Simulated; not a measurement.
**The complex V_Si-N_C in SiC (F-43m) at charge +1**

How does the lattice of SiC (F-43m) respond to V_Si-N_C at charge +1, and which states lie at the filling edge? The model is a cell of 54 host atoms with 1 site emptied and N put on another atom's site.

Main program and level: unnamed code; plane-wave PAW DFT, r2SCAN; relaxation and single points of a defect supercell at fixed charge in a uniform background.

### 1. Set-up

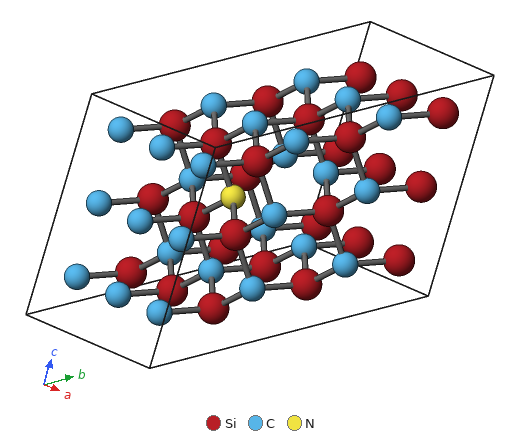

Start, viewed slightly off an axis; silicon red, carbon blue, nitrogen yellow.

The cell holds 53 atoms: 26 Si, 26 C and 1 N. Its edges and angles: a = 9.242 Å, b = 9.242 Å, c = 9.242 Å, α = 60.0°, β = 60.0°, γ = 60.0°. It derives from SiC (space group F-43m). Nearest the centre at fractional (0.375, 0.542, 0.708): N30 at 0.94 Å, Si29 at 2.37 Å, Si25 at 2.37 Å, Si46 at 2.37 Å, C34 at 2.37 Å, C18 at 2.37 Å, C35 at 2.37 Å, C28 at 3.22 Å. The cell carries charge +1.

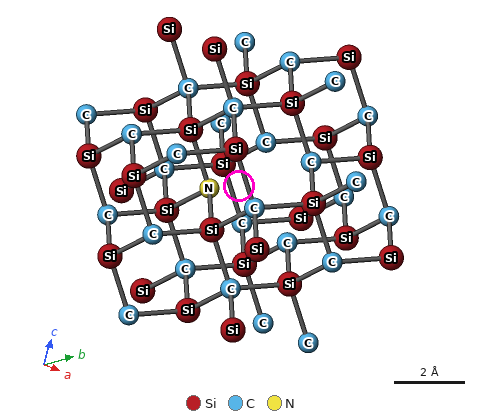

The atoms within 5 Å of the centre. A ring marks the centre wherever it is empty.

Coordinates:

```xyz
53
Lattice="0.0000 6.5349 6.5349 6.5349 0.0000 6.5349 6.5349 6.5349 0.0000" Properties=species:S:1:pos:R:3 pbc="T T T"
Si    0.0000    0.0000    0.0000
C     1.0891    1.0891    1.0891
Si    2.1783    2.1783    0.0000
C     3.2674    3.2674    1.0891
Si    4.3566    4.3566    0.0000
C     5.4457    5.4457    1.0891
Si    2.1783    0.0000    2.1783
C     3.2674    1.0891    3.2674
Si    4.3566    2.1783    2.1783
C     5.4457    3.2674    3.2674
Si    6.5349    4.3566    2.1783
C     7.6240    5.4457    3.2674
Si    4.3566    0.0000    4.3566
C     5.4457    1.0891    5.4457
Si    6.5349    2.1783    4.3566
C     7.6240    3.2674    5.4457
Si    8.7132    4.3566    4.3566
C     9.8023    5.4457    5.4457
Si    0.0000    2.1783    2.1783
C     1.0891    3.2674    3.2674
Si    2.1783    4.3566    2.1783
C     3.2674    5.4457    3.2674
Si    4.3566    6.5349    2.1783
C     5.4457    7.6240    3.2674
Si    2.1783    2.1783    4.3566
C     3.2674    3.2674    5.4457
Si    4.3566    4.3566    4.3566
C     5.4457    5.4457    5.4457
Si    6.5349    6.5349    4.3566
N     7.6240    7.6240    5.4457
Si    4.3566    2.1783    6.5349
C     5.4457    3.2674    7.6240
Si    6.5349    4.3566    6.5349
C     7.6240    5.4457    7.6240
C     9.8023    7.6240    7.6240
Si    0.0000    4.3566    4.3566
C     1.0891    5.4457    5.4457
Si    2.1783    6.5349    4.3566
C     3.2674    7.6240    5.4457
Si    4.3566    8.7132    4.3566
C     5.4457    9.8023    5.4457
Si    2.1783    4.3566    6.5349
C     3.2674    5.4457    7.6240
Si    4.3566    6.5349    6.5349
C     5.4457    7.6240    7.6240
Si    6.5349    8.7132    6.5349
C     7.6240    9.8023    7.6240
Si    4.3566    4.3566    8.7132
C     5.4457    5.4457    9.8023
Si    6.5349    6.5349    8.7132
C     7.6240    7.6240    9.8023
Si    8.7132    8.7132    8.7132
C     9.8023    9.8023    9.8023
```

The host's dielectric constants go in as inputs: 7.06 for the electrons alone, 10.43 with the ions, computed on the host (DFPT, PBEsol, on the r2SCAN cell), and a cell off the functional's own equilibrium shifts the ionic part.

The cell's shortest repeat is 9.2 Å.

### 2. Geometry, r2SCAN

Random displacements of about 0.05 Å break the site symmetry at the start, so that the relaxation can reach a distorted minimum if there is one. Forces are taken on a 2×2×2 shifted mesh. The cell holds 1 electron fewer than the neutral one, with a uniform background that keeps it neutral on the whole.

The input, qp1.relax/input.yaml:

```yaml
crystal:
  lattice:
    - [0.0, 2.17829624, 2.17829624]
    - [2.17829624, 0.0, 2.17829624]
    - [2.17829624, 2.17829624, 0.0]
  atoms:
    - { symbol: Si, position: [0.0, 0.0, 0.0] }
    - { symbol: C, position: [0.25, 0.25, 0.25] }
  supercell: [3, 3, 3]
  defects: [{ vacancy: 34 }, { substitution: { at: 29, symbol: "N" } }]
total_charge: 1
basis:
  ecutwfc: 500
  xc_grid: 2
hamiltonian:
  xc: r2scan
  pseudopotentials: { kind: paw, paw: { folder: soft_1 } }
kpoints:
  mp_grid: { grid: [2, 2, 2], shift: [0.5, 0.5, 0.5] }
scf:
  occupations: { method: fixed }
  max_iter: 60
output:
  forces: true
  charged_corrections:
    epsilon: 7.06
    static_epsilon: 10.43
    defect_position: [0.375, 0.541667, 0.708333]
relax:
  f_tol: 0.02
  max_steps: 80
  random_displacement: { amplitude: 0.05, seed: 2019 }
checkpoint:
  write: "../qp1.relax.run"
  compress: false
  write_wavefunctions: true
  write_every: 100000
```

Launch:

```bash
$ dft run input.yaml --threads 4 --pin off --max-ram 7536MiB --backend cpu --events-out ev --progress --plain --runs-dir out
```

Numbers of over 12 decimals in the logs are rounded to 6 here.

The program printed:

```text
[... repeated set-up lines and file paths are left out, and long positions are rounded to six places ...]
Engine: dft, aarch64-unknown-linux-gnu
Pseudopotentials: kind: paw
Pseudopotential: Si, paw, valence charge 4, recommended cutoff 500 eV (meta_gga), soft_1/Si.paw
Pseudopotential: C, paw, valence charge 4, recommended cutoff 500 eV (meta_gga), soft_1/C.paw
Pseudopotential: N, paw, valence charge 5, recommended cutoff 500 eV (meta_gga), soft_1/N.paw
Functional definition: r2SCAN
  parameter k0 = 0.174
  parameter k1 = 0.065
  parameter a1 = 4.9479
  exchange = r2scan_x(k0 = k0, k1 = k1, a1 = a1)
  correlation = r2scan_c
Crystal: 53 atoms, lattice volume = 558.142 Å³
Basis set: ecut = 500 eV, 14163 PW (Γ), exchange–correlation on 144×144×144 points (8 copies of the dense FFT grid, shifted against one another)
Bands: 159, of which v1, the nominal top of the filled ones, is band 106 counted from 1 (105 counted from 0)
Symmetry: 1 space group operations
k-points: 4 of 8 (time reversal used)
Non-local potential: Si, projectors of the file, l = 0: 2, l = 1: 2, l = 2: 1
Non-local potential: C, projectors of the file, l = 0: 2, l = 1: 2, l = 2: 1
Non-local potential: N, projectors of the file, l = 0: 2, l = 1: 2, l = 2: 1
PAW form: soft (Blöchl's): semilocal exchange-correlation on the pseudo side does not see the compensation charge
PAW frozen core: Si, regenerated for the run's functional (the file was generated under x = pbe(κ = 0.804, μ = 0.219515), c = pbe(β = 0.066725))
PAW frozen core: C, regenerated for the run's functional (the file was generated under x = pbe(κ = 0.804, μ = 0.219515), c = pbe(β = 0.066725))
PAW frozen core: N, regenerated for the run's functional (the file was generated under x = pbe(κ = 0.804, μ = 0.219515), c = pbe(β = 0.066725))
PAW one-centre angular grid: Si, 302 points (default); XC on 160 Gauss nodes
PAW one-centre angular grid: C, 302 points (default); XC on 219 of its mesh's 2255 points in the sphere
PAW one-centre angular grid: N, 302 points (default); XC on 160 Gauss nodes
Initial density: superposition of atomic densities (chi_scale 0.1, normalization cell, long waves kept (reshape's long-wave potential 0.23 eV rms))
Initial wavefunctions: pseudopotential atomic-orbital guess
Functional: x = r2scan, c = r2scan; τ floored in thin density (d = 2e-4 eV/Å³)
SCF iter   1: F=—  HF=-23591.917462 eV  |F-HF|=—  |Δ(HF+E_count)|=         —  Δρ=1.33e-1  dr2=1.26e2  dr2_τ=1.31e1  ethr=3.10e-3  ⟨swp⟩=4.0  Hψ=2210  notcnv=0  defer=204
preconditioner: auto → Resta (q_TF=auto, 2.322 Å⁻¹)  ε∞=3.9  [insulator: Δε(μ)=0.042 eV  Ē_g=13.375 eV  n_scr=112 (ndim 8)  ℏωp=22.9 eV  f_vac=0.000  ε∞_Penn≈3.9]
SCF iter   2: F=—  HF=-23561.083209 eV  |F-HF|=—  |Δ(HF+E_count)|=    3.08e1  Δρ=5.07e-2  dr2=1.39e1  dr2_τ=1.51e0  ethr=3.10e-3  ⟨swp⟩=4.0  Hψ=1578  notcnv=0  defer=204
SCF iter   3: F=—  HF=-23561.753829 eV  |F-HF|=—  |Δ(HF+E_count)|=   6.71e-1  Δρ=2.47e-2  dr2=4.13e0  dr2_τ=2.84e-1  ethr=3.10e-3  ⟨swp⟩=3.0  Hψ=1106  notcnv=0  defer=204
SCF iter   4: F=—  HF=-23561.827048 eV  |F-HF|=—  |Δ(HF+E_count)|=   7.32e-2  Δρ=1.58e-2  dr2=2.31e0  dr2_τ=1.49e-1  ethr=1.95e-3  ⟨swp⟩=3.0  Hψ=893  notcnv=0  defer=204
SCF iter   5: F=—  HF=-23561.709846 eV  |F-HF|=—  |Δ(HF+E_count)|=   1.17e-1  Δρ=7.44e-3  dr2=3.74e-1  dr2_τ=1.63e-2  ethr=1.09e-3  ⟨swp⟩=2.0  Hψ=517  notcnv=0  defer=204
SCF iter   6: F=—  HF=-23561.675269 eV  |F-HF|=—  |Δ(HF+E_count)|=   3.46e-2  Δρ=2.08e-3  dr2=3.18e-2  dr2_τ=6.22e-4  ethr=1.76e-4  ⟨swp⟩=2.0  Hψ=938  notcnv=0  defer=204
SCF iter   7: F=—  HF=-23561.675292 eV  |F-HF|=—  |Δ(HF+E_count)|=   2.26e-5  Δρ=5.31e-4  dr2=2.56e-3  dr2_τ=1.47e-4  ethr=1.50e-5  ⟨swp⟩=3.0  Hψ=998  notcnv=0  defer=204
SCF iter   8: F=—  HF=-23561.675177 eV  |F-HF|=—  |Δ(HF+E_count)|=   1.14e-4  Δρ=2.52e-4  dr2=6.13e-4  dr2_τ=4.16e-5  ethr=1.21e-6  ⟨swp⟩=2.0  Hψ=725  notcnv=0  defer=204
SCF iter   9: F=—  HF=-23561.675157 eV  |F-HF|=—  |Δ(HF+E_count)|=   2.08e-5  Δρ=8.32e-5  dr2=4.67e-5  dr2_τ=2.27e-6  ethr=2.89e-7  ⟨swp⟩=2.2  Hψ=682  notcnv=0  defer=204
SCF iter  10: F=-23561.675158 eV  HF=-23561.675163 eV  |F-HF|=5.01e-6  |Δ(HF+E_count)|=   6.75e-6  Δρ=3.14e-5  dr2=9.13e-6  dr2_τ=6.63e-7  ethr=4.72e-9  ⟨swp⟩=5.0  Hψ=2139  notcnv=0
SCF 1 converged in 10 iterations: F = -23561.675158 eV  dr2 = 9.13e-6
  greatest PAW one-centre occupation: 0.803 electrons in one spin orbital (limit 2), on the N atom at site 29 (counted from 0), in its partial waves of l = 0
relax step   1: F+E_penalty+E_count = -23561.67515844 eV  Δ(F+E_penalty+E_count) = +0.000e0 eV  max|allowed force component| = 2.165e0 eV/Å  Δτ_max = 0.0000 Å  (10 SCF iters, dr2 threshold 1.00e-5 eV, accepted)
[... the SCF cycles and remarks between the steps are left out from here to the last step ...]
relax step   2: F+E_penalty+E_count = -23563.84813682 eV  Δ(F+E_penalty+E_count) = -2.173e0 eV  max|allowed force component| = 1.088e0 eV/Å  Δτ_max = 0.1951 Å  (7 SCF iters, dr2 threshold 1.00e-4 eV, accepted)
relax step   3: F+E_penalty+E_count = -23564.49199633 eV  Δ(F+E_penalty+E_count) = -6.439e-1 eV  max|allowed force component| = 2.111e-1 eV/Å  Δτ_max = 0.1199 Å  (7 SCF iters, dr2 threshold 7.40e-5 eV, accepted)
relax step   4: F+E_penalty+E_count = -23564.50700254 eV  Δ(F+E_penalty+E_count) = -1.501e-2 eV  max|allowed force component| = 4.130e-2 eV/Å  Δτ_max = 0.0315 Å  (7 SCF iters, dr2 threshold 2.79e-6 eV, accepted)
SCF iter   1: F=—  HF=-23564.507961 eV  |F-HF|=—  |Δ(HF+E_count)|=         —  Δρ=3.71e-4  dr2=7.69e-4  dr2_τ=1.14e-3  ethr=6.39e-6  ⟨swp⟩=5.0  Hψ=1276  notcnv=0  defer=204
SCF iter   2: F=—  HF=-23564.508084 eV  |F-HF|=—  |Δ(HF+E_count)|=   1.23e-4  Δρ=2.12e-4  dr2=2.47e-4  dr2_τ=1.37e-5  ethr=3.63e-7  ⟨swp⟩=2.0  Hψ=1094  notcnv=0  defer=204
SCF iter   3: F=—  HF=-23564.508064 eV  |F-HF|=—  |Δ(HF+E_count)|=   1.97e-5  Δρ=1.32e-4  dr2=1.46e-4  dr2_τ=8.67e-6  ethr=1.17e-7  ⟨swp⟩=2.0  Hψ=773  notcnv=0  defer=192
SCF iter   4: F=—  HF=-23564.508067 eV  |F-HF|=—  |Δ(HF+E_count)|=   3.02e-6  Δρ=3.36e-5  dr2=5.48e-6  dr2_τ=6.06e-7  ethr=6.90e-8  ⟨swp⟩=2.8  Hψ=859  notcnv=0  defer=183
SCF iter   5: F=—  HF=-23564.507835 eV  |F-HF|=—  |Δ(HF+E_count)|=   2.32e-4  Δρ=1.37e-5  dr2=1.01e-6  dr2_τ=1.31e-7  ethr=2.58e-9  ⟨swp⟩=2.0  Hψ=876  notcnv=0  defer=183
SCF iter   6: F=—  HF=-23564.507835 eV  |F-HF|=—  |Δ(HF+E_count)|=   1.29e-7  Δρ=4.59e-6  dr2=1.35e-7  dr2_τ=1.20e-8  ethr=4.76e-10  ⟨swp⟩=2.0  Hψ=877  notcnv=0  defer=183
SCF iter   7: F=-23564.507835 eV  HF=-23564.507835 eV  |F-HF|=4.14e-8  |Δ(HF+E_count)|=   3.22e-8  Δρ=2.46e-6  dr2=6.09e-8  dr2_τ=5.08e-9  ethr=4.72e-11  ⟨swp⟩=4.0  Hψ=1825  notcnv=0
SCF 5 converged in 7 iterations: F = -23564.507835 eV  dr2 = 6.09e-8
relax step   5: F+E_penalty+E_count = -23564.50783491 eV  Δ(F+E_penalty+E_count) = -8.324e-4 eV  max|allowed force component| = 1.139e-2 eV/Å  Δτ_max = 0.0061 Å  (7 SCF iters, accepted)
NSCF: frozen V_eff on 4 k-points
the band table was solved once a step of the walk had ended and its energy, with any forces and stress, was formed, with the checks that follow a solve (3843 applications of the Hamiltonian). They found nothing against the state; [...]
iter 1 solved again at ethr=2.87e-11 eV; its pass at ethr=3.10e-3 eV (dr2=6.08e-8 eV) is discarded
SCF iter   1: F=—  HF=-23564.507835 eV  |F-HF|=—  |Δ(HF+E_count)|=         —  Δρ=2.46e-6  dr2=6.09e-8  dr2_τ=5.07e-9  ethr=2.87e-11  ⟨swp⟩=1.0  Hψ=1768  notcnv=0
SCF iter   2: F=-23564.507835 eV  HF=-23564.507835 eV  |F-HF|=1.25e-8  |Δ(HF+E_count)|=   1.42e-9  Δρ=1.37e-6  dr2=1.98e-8  dr2_τ=2.83e-9  ethr=2.87e-11  ⟨swp⟩=4.0  Hψ=1718  notcnv=0
SCF 6 converged in 2 iterations: F = -23564.507835 eV  dr2 = 1.98e-8
NSCF: frozen V_eff on 4 k-points
the band table was solved once a step of the walk had ended and its energy, with any forces and stress, was formed, with the checks that follow a solve (2436 applications of the Hamiltonian). They found nothing against the state; [...]
SCF converged after 2 iterations
Free energy (F): -23564.507835 eV
Harris-Foulkes:  -23564.507835 eV  (|F-HF|=1.25e-8)
Internal energy: -23564.507835 eV  (E = F + TS)
E sigma→0 (E₀):  -23564.507835 eV
Fermi energy:    9.078152 eV
--- Per-component energies (eV) ---
  E_band       = 578.194581
  E_kinetic    = 3576.933226
  E_local      = -2908.390869  (includes V_loc(G=0)·N_el)
  E_nonlocal   = 1178.637743
  E_hartree    = 985.246304
  E_xc         = -2679.538866
  E_vxc        = -3123.056537  (∫ρ·V_xc dr)
  E_paw        = -16246.267123  (= ΣΔE_a)
  E_vpaw       = -263.196978  (= ΣTr[D̂ρ^β])
  E_aug_tail   = 0.000368  (compensation charges beyond the density's cutoff)
  E_vtau       = 146.775267  (kinetic-family band-sum trace: ∫τ·v_τ [+ j·A + Jᵃ·Aᵃ] dr)
  E_ewald      = -7468.467672
  E_core_change = -2.660946  (= ΣΔE_core)
  E_smearing   = -0.000000  (= −TS)
  E_closure    = 0.000000  (closes the sum)
  E_deformation_potential = 17.605058  (in the stress; not in F)
  Σ components = -23564.507835   (vs F -23564.507835, Δ=0.00e0)
--- Forces (eV/Å), atoms counted from 1 ---
  atom   1  Si     0.00008404    -0.00183355     0.00083608
  atom   2  C     -0.00120455     0.00109367     0.00056722
  [... 10 atoms left out ...]
  atom  13  Si     0.00390888     0.00076017     0.00320669
  [... 4 atoms left out ...]
  atom  18  C     -0.00071340    -0.00538959    -0.00574825
  [... 6 atoms left out ...]
  atom  25  Si     0.00149336     0.00239968    -0.00079598
  [... 3 atoms left out ...]
  atom  29  Si    -0.00251708    -0.00238961    -0.00270876
  atom  30  N     -0.00060774    -0.00001158    -0.00039621
  atom  31  Si     0.00427905    -0.00588531     0.00367158
  [... 2 atoms left out ...]
  atom  34  C     -0.00293071    -0.00109686     0.00150910
  atom  35  C      0.00015344     0.00069770     0.00005007
  [... 10 atoms left out ...]
  atom  46  Si    -0.00096415     0.00086884     0.00311169
  [... 5 atoms left out ...]
  atom  52  Si     0.00192796    -0.00398839     0.00019496
  [... 1 atom left out ...]
  max |Σ_I F_I| component: 3.15e-3 eV/Å
--- Charged-cell corrections in eV (Makov–Payne, q = +1.000 e, ε = 10.430) ---
  F (periodic)     = -23564.507835  (uncorrected; the corrections below are reported, never added to it)
  E_corr1          = +0.242156  (monopole, q²α_M/2εL)
  F Makov-Payne    = -23564.265679  (F + E_corr1; no measured alignment; for a localised charge, not one spread in a band: unchecked)
  no potential alignment in this run, which stands beside a crystal: run the host's input off dft write-host-input, and read the two finished runs by dft place-levels (neither reads a slab, a wire or a sheet, whose cell leaves a vacuum)
--- Band table (eV) ---
  k-point 0: bands = ["-7.7690", "-6.7733", "-5.8619", "-5.2870", [... 151 left out ...] "17.6087", "17.9192", "17.9708", "18.0295"]
  k-point 1: bands = ["-7.7262", "-6.5632", "-6.1963", "-5.8398", [... 151 left out ...] "17.6118", "17.6619", "17.6918", "17.7320"]
  [... further k-points left out ...]
--- Relaxed structure (5 steps of the walk, 5 accepted, 0 SCFs on fresh bases) ---
  F+E_penalty+E_count = -23564.50783491 eV   max|allowed force component| = 1.139e-2 eV/Å
  atoms:
    - { symbol: Si, position: [0.000227, -0.000516, -1.2252515115881486e-5] }
    - { symbol: C, position: [0.083932, 0.082241, 0.083328] }
    [... 10 atoms left out ...]
    - { symbol: Si, position: [0.003011, 0.663553, 0.001942] }
    [... 4 atoms left out ...]
    - { symbol: C, position: [0.051730, 0.761241, 0.759918] }
    [... 6 atoms left out ...]
    - { symbol: Si, position: [0.336144, 0.333230, -0.005536] }
    [... 3 atoms left out ...]
    - { symbol: Si, position: [0.336314, 0.332941, 0.669085] }
    - { symbol: N, position: [0.426087, 0.388975, 0.758871] }
    - { symbol: Si, position: [0.331232, 0.663245, 0.001735] }
    [... 2 atoms left out ...]
    - { symbol: C, position: [0.427156, 0.761263, 0.384418] }
    - { symbol: C, position: [0.426822, 0.761043, 0.759603] }
    [... 10 atoms left out ...]
    - { symbol: Si, position: [0.661680, 0.333231, 0.668937] }
    [... 5 atoms left out ...]
    - { symbol: Si, position: [0.668963, 0.663267, 0.664010] }
    [... 1 atom left out ...]
```

It took 1.8 min on 4 threads of Arm Neoverse V2, shared host; peak memory 2.7 GiB.

Step by step:

```csv
step,energy less that of the first step (eV),largest force component (eV/Å)
1,0.0000,2.1651
2,-2.1730,1.0883
3,-2.8168,0.2111
4,-2.8318,0.0413
5,-2.8327,0.0114
```

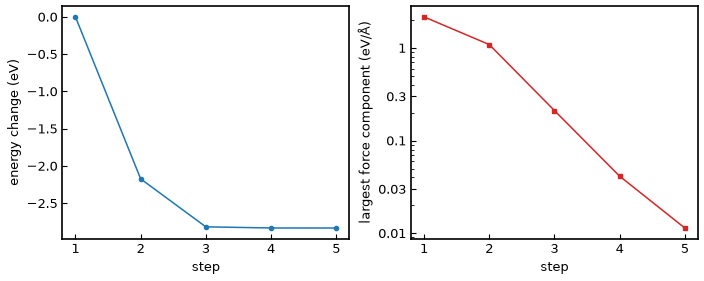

Energy and largest force along the relaxation.

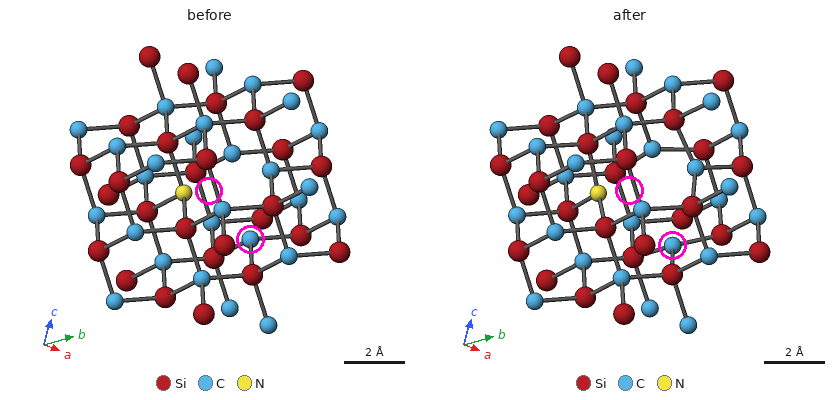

Before and after: the atoms that start within 5 Å of the centre. C34, which moves most, is ringed if it is among them. A ring with no atom in it marks the empty centre.

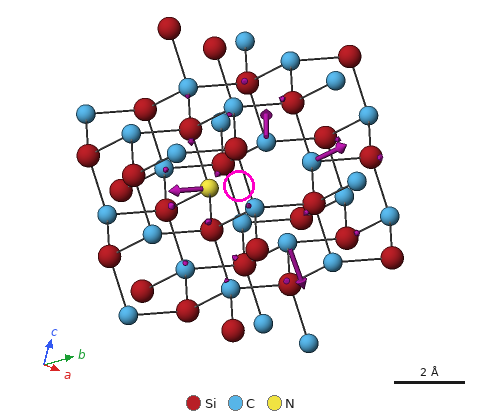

Displacements in the relaxation from the typed sites near the centre, exaggerated, the mean shift taken out; the longest in the cell stands for 0.24 Å. A ring marks the centre wherever it is empty.

The atoms that moved most (Å, from the sites as typed, ahead of the random displacement, the mean shift of all atoms taken out):

```csv
atom,dx,dy,dz,length
C34,-0.132,-0.143,0.144,0.242
C18,0.143,-0.143,-0.132,0.241
C35,0.140,0.128,0.140,0.236
N30,-0.118,0.118,-0.118,0.205
Si29,0.018,0.034,0.018,0.043
Si46,0.019,-0.019,-0.032,0.042
Si25,-0.032,-0.019,0.019,0.042
Si21,0.030,-0.013,0.014,0.036
```

The largest force component ends at 0.0114 eV/Å, within the tolerance of 0.02 eV/Å. The energy fell by 2.83 eV, counted from the randomly displaced start.

Neighbours of the ideal centre at the end:

```csv
atom,distance (Å)
N30,1.152
Si25,2.341
Si46,2.344
Si29,2.345
C35,2.593
C18,2.598
C34,2.602
C26,3.201
C8,3.201
C12,3.203
C47,3.203
Si31,3.205
C28,3.206
C45,3.206
Si52,3.208
Si17,3.210
```

[end of part 1 of 2]

[Logs are printed without paths, hosts, clocks, repeated set-up lines and the standing remarks that a program may print on its own settings, such as how far it seeks lower states.]

[Hosts, paths, dates, database ids (printed as entryN), source tags and the programs' standing remarks are cut or masked in the printed files.]

[A defect's name tells the site on which it was built; relaxed atoms can leave that site.]

[For some hosts the program warned that the k-mesh of the response run may be too coarse for force constants and the static dielectric constant; such warnings are not shown here.]
